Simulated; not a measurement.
**(KH)4 ring (K₄H₄): single points with varied inputs**

How do the results and run time of (KH)4 ring (K₄H₄) respond when the settings are drawn wide?

Computed with an electronic-structure code, Gaussian basis. Level: the settings change from run to run.

**1. The molecule**

An earlier PBE-D4/def2-SVP relaxation fixed the geometry.

8 atoms, charge 0, spin multiplicity 1.

Atoms are counted from 1 here; the program's logs count them from 0.

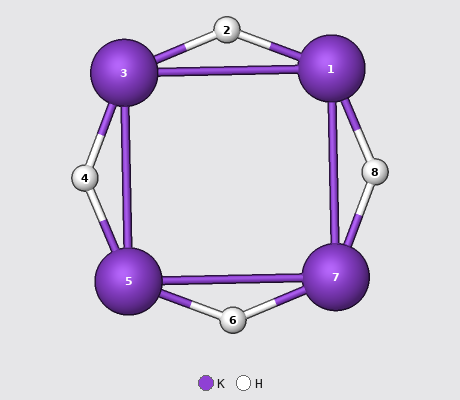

The structure; potassium purple, hydrogen white; atoms are numbered from 1 in the order of the file.

**2. wB97X/6-31G***

This run has charge +1, multiplicity 2, atoms shaken by 0.03 Å, a point charge of 2.00 e beside it.

Contents of in.yaml:

```yaml
crystal:
  periodic: [false, false, false]
  atoms:
    - {symbol: K, position_ang: [2.458034, -1.762182, -1.055078]}
    - {symbol: H, position_ang: [3.090910, -0.067655, 0.704443]}
    - {symbol: K, position_ang: [1.992088, 1.627296, 1.974818]}
    - {symbol: H, position_ang: [-0.339727, 2.313827, 2.165920]}
    - {symbol: K, position_ang: [-2.433487, 1.801628, 1.083576]}
    - {symbol: H, position_ang: [-3.087068, 0.084930, -0.662752]}
    - {symbol: K, position_ang: [-1.970659, -1.584600, -2.018695]}
    - {symbol: H, position_ang: [0.376643, -2.377736, -2.190096]}
basis:
  gaussian: {orbitals: "6-31G*", point_charges: [{charge: 2.00, position_ang: [6.370, -0.685, -0.389]}]}
total_charge: 1
magnetization: {spin_polarized: true, initial_magnetization: 1}
hamiltonian: {xc: {name: wB97X}}
scf: {omitted_lower_state_checks: [starts]}
output: {forces: true}
```

Command:

```console
$ dft run in.yaml --threads 4 --pin off --events-out ev --progress --plain --max-ram 3916MiB
```

What it wrote:

```text
Functional definition: wB97X
  name "wB97X"
  cite "Chai & Head-Gordon, J. Chem. Phys. 128, 084106 (2008) doi:10.1063/1.2834918"
  cite "Becke, J. Chem. Phys. 107, 8554 (1997) doi:10.1063/1.475007"
  parameter omega = 0.3/bohr
  parameter cx = 0.157706
  parameter cx1 = 0.726479
  parameter cx2 = 1.04760
  parameter cx3 = -5.70635
  parameter cx4 = 13.2794
  parameter css1 = -4.33879
  parameter css2 = 18.2308
  parameter css3 = -31.7430
  parameter css4 = 17.2901
  parameter cos1 = 2.37031
  parameter cos2 = -11.3995
  parameter cos3 = 6.58405
  parameter cos4 = -3.78132
  # The coefficients of nought are those of the uniform gas.
  exchange = spin_sum(e_x_unif_sr(omega)*poly(b97_u_x, 1 - cx, cx1, cx2, cx3, cx4)) + cx*exact_x_sr(omega)
      + exact_x_lr(omega)
  correlation = spin_sum(e_c_pw_same_spin*poly(b97_u_same, 1, css1, css2, css3, css4))
      + integral(e_c_pw_opposite_spin*poly(b97_u_opposite, 1, cos1, cos2, cos3, cos4))
these checks for a lower state are left out or cut short: starts
1504 factors; integrals over basis functions are off by at most 2.1e-4 eV
573 factors; integrals over basis functions are off by at most 1.9e-5 eV
mean field evaluation 1: about -65350.4082 eV, gradient 1.5e1 eV
mean field evaluation 2: about -65351.2514 eV, gradient 1.3e1 eV
mean field evaluation 4: about -65353.1337 eV, gradient 1.2e0 eV
mean field evaluation 8: about -65353.3998 eV, gradient 6.1e-1 eV
mean field evaluation 16: about -65353.4777 eV, gradient 4.5e-2 eV
mean field evaluation 32: about -65353.4779 eV, gradient 7.9e-5 eV
mean field -65353.47786543 eV, -2401.6960133763 hartree, gradient 1.8e-6 eV, S^2 1.800087; 0 other end points of the search recorded, 0 dependent functions left out
the calculation of the forces begins
reference -65353.47780291 eV, -2401.6960110786 hartree; 40, 39 occupied and 108, 109 virtual orbitals, 1504 factors
Total energy: -65353.47780291 eV, -2401.6960110786 hartree
Atom 0 at     2.458034    -1.762182    -1.055078 Å, force     4.134765     1.929488     0.642884 eV/Å
Atom 1 at     3.090910    -0.067655     0.704443 Å, force     0.500856    -0.217003    -0.441785 eV/Å
Atom 2 at     1.992088     1.627296     1.974818 Å, force     0.522297     0.142270     0.340398 eV/Å
Atom 3 at    -0.339727     2.313827     2.165920 Å, force    -0.080992     0.027868     0.016878 eV/Å
Atom 4 at    -2.433487     1.801628     1.083576 Å, force    -0.877215     0.071414    -0.122088 eV/Å
Atom 5 at    -3.087068     0.084930    -0.662752 Å, force     0.516822     0.120899     0.217007 eV/Å
Atom 6 at    -1.970659    -1.584600    -2.018695 Å, force    -0.489618    -0.451824    -0.152174 eV/Å
Atom 7 at     0.376643    -2.377736    -2.190096 Å, force    -0.091682    -0.213950    -0.121645 eV/Å
Dipole moment:    -6.890470     1.323256     0.489678 e Å
Checks for a lower state left out: starts
```

It took 47 s on 4 threads of Arm Neoverse V2, shared host; peak memory 1.2 GiB.

Largest force 4.608 eV/Å, ⟨S²⟩ 1.800. The spin excess of 1.05 shows a contaminated determinant.

**3. B2PLYP/def2-mTZVPP**

Set apart from the defaults: high accuracy.

Contents of in.yaml:

```yaml
crystal:
  periodic: [false, false, false]
  atoms:
    - {symbol: K, position_ang: [2.488951, -1.750362, -1.069877]}
    - {symbol: H, position_ang: [3.101874, -0.106353, 0.647169]}
    - {symbol: K, position_ang: [1.964340, 1.597948, 1.999007]}
    - {symbol: H, position_ang: [-0.367654, 2.345425, 2.149301]}
    - {symbol: K, position_ang: [-2.488919, 1.750487, 1.069742]}
    - {symbol: H, position_ang: [-3.101928, 0.106178, -0.646983]}
    - {symbol: K, position_ang: [-1.964358, -1.598014, -1.998933]}
    - {symbol: H, position_ang: [0.367683, -2.345308, -2.149425]}
basis:
  gaussian: {orbitals: def2-mTZVPP}
hamiltonian: {xc: {name: B2PLYP}}
accuracy: high
scf: {omitted_lower_state_checks: [starts]}
```

Same command.

What it wrote, cut to the lines that bear on the results:

```text
Functional definition: B2PLYP
  name "B2PLYP"
  cite "Grimme, J. Chem. Phys. 124, 034108 (2006) doi:10.1063/1.2148954"
  cite "Becke, Phys. Rev. A 38, 3098 (1988) doi:10.1103/PhysRevA.38.3098"
  cite "Lee, Yang & Parr, Phys. Rev. B 37, 785 (1988) doi:10.1103/PhysRevB.37.785"
[...]
2206 factors; integrals over basis functions are off by at most 7.5e-9 eV
[...]
mean field -65339.37365592 eV, -2401.1776932370 hartree, gradient 1.9e-8 eV, S^2 0.000000; 0 other end points of the search recorded, 0 dependent functions left out
20 core orbitals not correlated: weight in the atoms' cores, before any rotation towards them, 1.000 or more for the frozen orbitals, at most 0.000 for the correlated occupied ones
reference -65339.37368219 eV, -2401.1776942023 hartree; 20, 20 occupied and 52, 52 virtual orbitals, 2206 factors
second order -6.13349517 eV of doubles, -0.00000000 eV of singles
Total energy: -65341.02972589 eV, -2401.2385526856 hartree
Checks for a lower state left out: starts
```

Run time: 6 s. Hardware: 4 threads of Arm Neoverse V2, shared host.

**4. revPBE0/def2-mTZVP**

Set apart from the defaults: multiplicity 3, coordinates scaled by 0.92, D3(BJ) with three-body dispersion, high accuracy.

Contents of in.yaml:

```yaml
crystal:
  periodic: [false, false, false]
  atoms:
    - {symbol: K, position_ang: [2.289835, -1.610333, -0.984287]}
    - {symbol: H, position_ang: [2.853724, -0.097845, 0.595395]}
    - {symbol: K, position_ang: [1.807193, 1.470112, 1.839087]}
    - {symbol: H, position_ang: [-0.338241, 2.157791, 1.977357]}
    - {symbol: K, position_ang: [-2.289805, 1.610448, 0.984163]}
    - {symbol: H, position_ang: [-2.853774, 0.097684, -0.595225]}
    - {symbol: K, position_ang: [-1.807209, -1.470173, -1.839018]}
    - {symbol: H, position_ang: [0.338268, -2.157683, -1.977471]}
basis:
  gaussian: {orbitals: def2-mTZVP}
magnetization: {spin_polarized: true, initial_magnetization: 2}
hamiltonian: {xc: {name: revPBE0}, dispersion: d3bjatm}
accuracy: high
```

Launched as before.

What it wrote, cut to the lines that bear on the results:

```text
Functional definition: revPBE0
  name "revPBE0"
  cite "Zhang & Yang, Phys. Rev. Lett. 80, 890 (1998) doi:10.1103/PhysRevLett.80.890"
  cite "Adamo & Barone, J. Chem. Phys. 110, 6158 (1999) doi:10.1063/1.478522"
  cite "Perdew, Burke & Ernzerhof, Phys. Rev. Lett. 77, 3865 (1996) doi:10.1103/PhysRevLett.77.3865"
[...]
2055 factors; integrals over basis functions are off by at most 6.2e-9 eV
[...]
mean field -65349.50535573 eV, -2401.5500263373 hartree, gradient 1.5e-8 eV, S^2 2.019995; 17 other end points of the search recorded, 0 dependent functions left out
reference -65349.50536012 eV, -2401.5500264988 hartree; 41, 39 occupied and 43, 45 virtual orbitals, 2055 factors
Total energy: -65349.79884558 eV, -2401.5608118906 hartree
```

Run time: 2 min. Hardware: 4 threads of Arm Neoverse V2, shared host; peak memory 1 GiB.

⟨S²⟩ 2.020.

**5. r2SCANh/def2-mTZVP**

This run has unrestricted orbitals, finite nuclei, a point charge of -1.00 e beside it, D3(BJ) dispersion.

Contents of in.yaml:

```yaml
crystal:
  periodic: [false, false, false]
  atoms:
    - {symbol: K, position_ang: [2.488951, -1.750362, -1.069877]}
    - {symbol: H, position_ang: [3.101874, -0.106353, 0.647169]}
    - {symbol: K, position_ang: [1.964340, 1.597948, 1.999007]}
    - {symbol: H, position_ang: [-0.367654, 2.345425, 2.149301]}
    - {symbol: K, position_ang: [-2.488919, 1.750487, 1.069742]}
    - {symbol: H, position_ang: [-3.101928, 0.106178, -0.646983]}
    - {symbol: K, position_ang: [-1.964358, -1.598014, -1.998933]}
    - {symbol: H, position_ang: [0.367683, -2.345308, -2.149425]}
basis:
  gaussian: {orbitals: def2-mTZVP, nuclear_model: gaussian, point_charges: [{charge: -1.00, position_ang: [8.013, -0.520, -0.558]}]}
magnetization: {spin_polarized: true, initial_magnetization: 0}
hamiltonian: {xc: {name: r2SCANh}, dispersion: d3bj}
scf: {omitted_lower_state_checks: [starts]}
```

The command is unchanged.

What it wrote, cut to the lines that bear on the results:

```text
Warning: the engine holds no damping parameters fitted to this dispersion correction and functional, so the run takes those fitted to r2scanh beside the three-body term, which d3bj leaves out (hamiltonian.dispersion, under Limitations)
Functional definition: r2SCANh
  name "r2SCANh"
  cite "Bursch, Neugebauer, Ehlert & Grimme, J. Chem. Phys. 156, 134105 (2022) doi:10.1063/5.0086040"
  cite "Furness, Kaplan, Ning, Perdew & Sun, J. Phys. Chem. Lett. 11, 8208 (2020) doi:10.1021/acs.jpclett.0c02405"
  cite "Furness, Kaplan, Ning, Perdew & Sun, J. Phys. Chem. Lett. 11, 9248 (2020) doi:10.1021/acs.jpclett.0c03077"
  parent r2scan
[...]
1040 factors; integrals over basis functions are off by at most 2.3e-4 eV
[...]
mean field -65358.38320035 eV, -2401.8762811096 hartree, gradient 3.4e-6 eV, S^2 0.000000; 0 other end points of the search recorded, 0 dependent functions left out
reference -65358.38326417 eV, -2401.8762834549 hartree; 40, 40 occupied and 44, 44 virtual orbitals, 1040 factors
Total energy: -65358.43354566 eV, -2401.8781312656 hartree
Checks for a lower state left out: starts
```

It took 5 s on 4 threads of Arm Neoverse V2, shared host.

⟨S²⟩ 0.000.

**6. The runs in one table**

```
             level  charge  multiplicity               geometry  functions  energy (eV)   time
      wB97X/6-31G*       1             2   shaken, point charge        148   -65353.478   47 s
B2PLYP/def2-mTZVPP       0             1                relaxed         92   -65341.030    6 s
revPBE0/def2-mTZVP       0             3                 scaled         84   -65349.799  2 min
r2SCANh/def2-mTZVP       0             1  relaxed, point charge         84   -65358.434    5 s
```

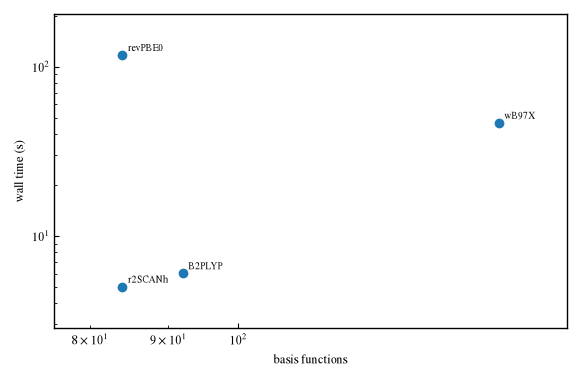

Wall time against the number of basis functions (shared host).

**7. Summary of results**

```
quantity                      value
    runs                          4
quickest    r2SCANh/def2-mTZVP, 5 s
 slowest  revPBE0/def2-mTZVP, 2 min
```

What this shows: The runs differ in state or geometry as well as level, so their energies can't be set against each other. Run time spans a factor of 23, from r2SCANh/def2-mTZVP to revPBE0/def2-mTZVP. The jobs differ in tasks and options as well as level.
